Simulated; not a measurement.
# NaI (Fm-3m):H_i (bond centre, by I), thermodynamic levels from a 54-atom cell, part 2 of 2

Aim: at which Fermi levels does H_i (bond centre, by I) in NaI (Fm-3m) change its charge? The model is a cell of 54 host atoms with 1 H put in.

Place-levels on PBEsol runs: charge-transition levels and formation energies with image-charge correction and potential alignment at the atomic sites; PAW set soft_1.

So far. Step 3 (Placing the levels, PBEsol): Under PBEsol the gap is 3.59 eV, (+1/0) 2.23, (0/−1) 2.04 eV; the steps are inverted, so the lowest state changes at (+1/−1) 2.13 eV.

## Step 3: Placing the levels, PBEsol (continued)

The charge transition levels (eV, zero at the valence-band top of the host):

|  | conduction bottom | valence top |
| --- | --- | --- |
| H_i (bond centre, by I) | 3.59 | 0.00 |

|  | level | energy (eV) |
| --- | --- | --- |
| H_i (bond centre, by I) | (+1/−1) | 2.13 |

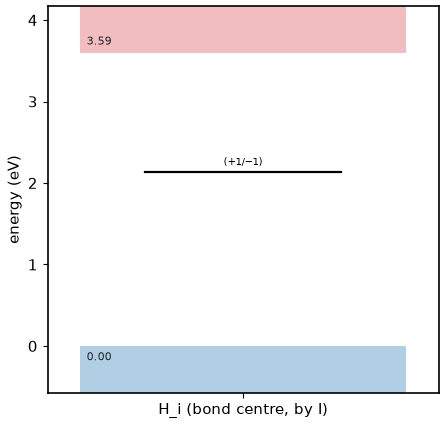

Charge transition levels. Shaded: valence and conduction bands.

## Step 4: The same at the relaxations' own k-points

The relaxations' own energies give the levels at their sampling, for comparison.

Contents of levels.relax_mesh.yaml:

```yaml
host:
  run: host.relax.run
states: [qm1.relax.run, q0_M1.relax.run, qp1.relax.run]
chemical_potentials:
  H:
    energy: -15.609228
    dataset: "<sha256 of the dataset>"
```

Run with:

```
$ dft place-levels levels.relax_mesh.yaml -- --threads 4 --pin off --max-ram 15073MiB
```

Numbers of over 12 decimals in the logs are rounded to 6 here.

What it wrote:

```text
[...]
formation energy of charge +1: -0.094 eV with the Fermi level at the valence edge
formation energy of charge 0: +2.135 eV with the Fermi level at the valence edge
formation energy of charge -1: +4.096 eV with the Fermi level at the valence edge
  edges by pbesol, gap 3.588 eV; the host is sampled to repeats of 13.58 Å
[... the lines on each state left out ...]
```

Run time: 0.09 s. Hardware: 4 threads of Arm Neoverse V1, shared host.

Levels between neighbouring charges, in eV above the valence top:

|  | gap (eV) | (+1/0) | (0/−1) |
| --- | --- | --- | --- |
| one point at (¼, ¼, ¼) | 3.59 | 2.23 | 1.96 |
| a 2×2×2 shifted mesh | 3.59 | 2.23 | 2.04 |

Going from one point at (¼, ¼, ¼) to a 2×2×2 shifted mesh moves the levels that carry no band-filling term by up to 0.08 eV and formation energies against the elements by up to 0.09 eV.

## Step 5: Levels against the band edges, r2SCAN

r2SCAN on the same structure is run to see how far the result rests on the functional, though not on the errors that semilocal functionals share; the sampling changes too, to one point at (¼, ¼, ¼), so differences hold both changes.

Contents of qm1.r2scan/input.yaml:

```yaml
crystal:
  checkpoint: "../qm1.relax.run"
  host: checkpoint
total_charge: -1
basis:
  ecutwfc: 500
  xc_grid: 2
hamiltonian:
  xc: r2scan
  pseudopotentials: { kind: paw, paw: { folder: soft_1 } }
kpoints:
  mp_grid: { grid: [1, 1, 1], shift: [0.25, 0.25, 0.25] }
scf:
  occupations: { method: fermi_dirac, width: 0.01 }
  max_iter: 80
output:
  forces: true
  eigenvalues: true
  charged_corrections:
    epsilon: 3.48
    static_epsilon: 7.34
    defect_position: [0.41715, 0.58285, 0.58285]
  eigenstates: { localisation: true }
  populations: true
  band_densities: [{ bands: [v1, v1] }, { bands: [c1, c1] }]
  write_density: true
  write_potential: true
  volumetric_format: npy
checkpoint:
  write: "../qm1.r2scan.run"
  compress: false
  write_wavefunctions: false
  write_every: 100000
```

It took 2.1 min on 4 threads; peak memory 4.9 GiB.

Contents of levels.r2scan.yaml:

```yaml
host:
  run: host.r2scan.run
  levels_from: { run: edges.r2scan.run }
states: [qm1.r2scan.run, q0_M1.r2scan.run, qp1.r2scan.run]
geometry_from:
  qm1.r2scan.run: qm1.relax.run
  q0_M1.r2scan.run: q0_M1.relax.run
  qp1.r2scan.run: qp1.relax.run
chemical_potentials:
  H:
    energy: -15.945394
    dataset: "<sha256 of the dataset>"
```

Run with:

```
$ dft place-levels levels.r2scan.yaml -- --threads 4 --pin off --max-ram 15073MiB
```

What it wrote:

```text
(+1/0) 2.213 eV above the valence edge, 2.319 eV under the conduction edge
(0/-1) 2.357 eV above the valence edge, 2.174 eV under the conduction edge
formation energy of charge +1: +0.069 eV with the Fermi level at the valence edge
formation energy of charge 0: +2.281 eV with the Fermi level at the valence edge
formation energy of charge -1: +4.639 eV with the Fermi level at the valence edge
  edges by r2scan of host.levels_from (edges.r2scan.run), its mesh sampled to repeats of 36.22 Å (the valence edge +0.011 eV and the conduction edge -0.259 eV from those of the host's own run), gap 4.531 eV; the host is sampled to repeats of 13.58 Å
[... the lines on each state left out ...]
```

The job ended after 0.21 s (4 threads).

Under r2SCAN the gap is 4.53 eV, (+1/0) 2.21, (0/−1) 2.36 eV.

## Step 6: Side by side

Levels between neighbouring charges, in eV above each run's own valence top:

|  | gap (eV) | (+1/0) | (0/−1) | CPU time a state at this stage (restarts are quicker than cold starts) |
| --- | --- | --- | --- | --- |
| PBEsol, 2×2×2 shifted mesh | 3.59 | 2.23 | 2.04 | 23 min |
| r2SCAN on PBEsol structures, (¼, ¼, ¼) | 4.53 | 2.21 | 2.36 | 12 min |

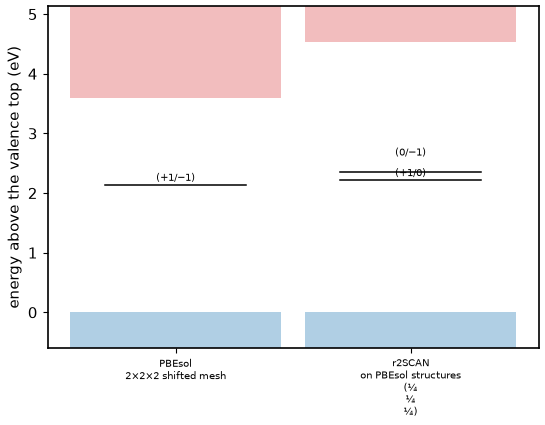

Levels between stable charges at each rung, each against its own band edges (shaded).

## Step 7: Outcome

| Item | Value |
| --- | --- |
| gap of the host | 3.59 eV (PBEsol) |
| level (plus 1/0) | 2.23 eV above the valence top, not a change between lowest states |
| level (0/minus 1) | 2.04 eV above the valence top, not a change between lowest states |
| level (plus 1/minus 1) | 2.13 eV above the valence top |
| lowest of the charges placed, just above the valence top (0.02 eV) | +1 |
| lowest of the charges placed, just below the conduction bottom (0.02 eV) | −1 |
| lowest formation energy at mid-gap of the charges run, I-rich | 1.72 eV |
| lowest formation energy at mid-gap of the charges run, Na-rich | 1.72 eV |

**Reading.** Of the charges placed (−1, 0 and +1), the lowest changes at 2.13 eV (+1/−1) above the valence top, in a gap of 3.59 eV. (+1/−1) passes over charge 0, which lies 0.09 eV above the two there; a lower structure or spin state of it, if missed, would change that. Charges above +1 and below −1 were not placed, so these runs say nothing of levels that involve them. States placed: +1 at 0 μB; 0 at 1 μB; −1 at 0 μB. Other spin states or structures, where not listed, weren't placed. At charge −1, 0 and +1 the atom put in ends up to 2.2 Å from its starting place, so the name tells the start alone and the levels can join different sites. H is taken at its element; compounds, which aren't counted here, bound the chemical potentials and would shift these formation energies. Going from one point at (¼, ¼, ¼) to a 2×2×2 shifted mesh moves the levels that carry no band-filling term by up to 0.08 eV and formation energies against the elements by up to 0.09 eV. The program doubts the alignment of potentials for at least one state, a sign that the cell is small. Keep in mind: PBEsol makes the gap too small and tends to spread out bound carriers; spin–orbit coupling, which can matter with heavy atoms, is left out.

[Logs are printed without paths, hosts, clocks, repeated set-up lines and the standing remarks that a program may print on its own settings, such as how far it seeks lower states.]

[Hosts, paths, dates, database ids (printed as entryN), source tags and the programs' standing remarks are cut or masked in the printed files.]

[Where a table of states has a column of steps, it counts the stored structures, which are thinned; the runs took as many ionic steps or more.]

[A defect's name tells the site on which it was built; relaxed atoms can leave that site.]

[For some hosts the program warned that the k-mesh of the response run may be too coarse for force constants and the static dielectric constant; such warnings are not shown here.]
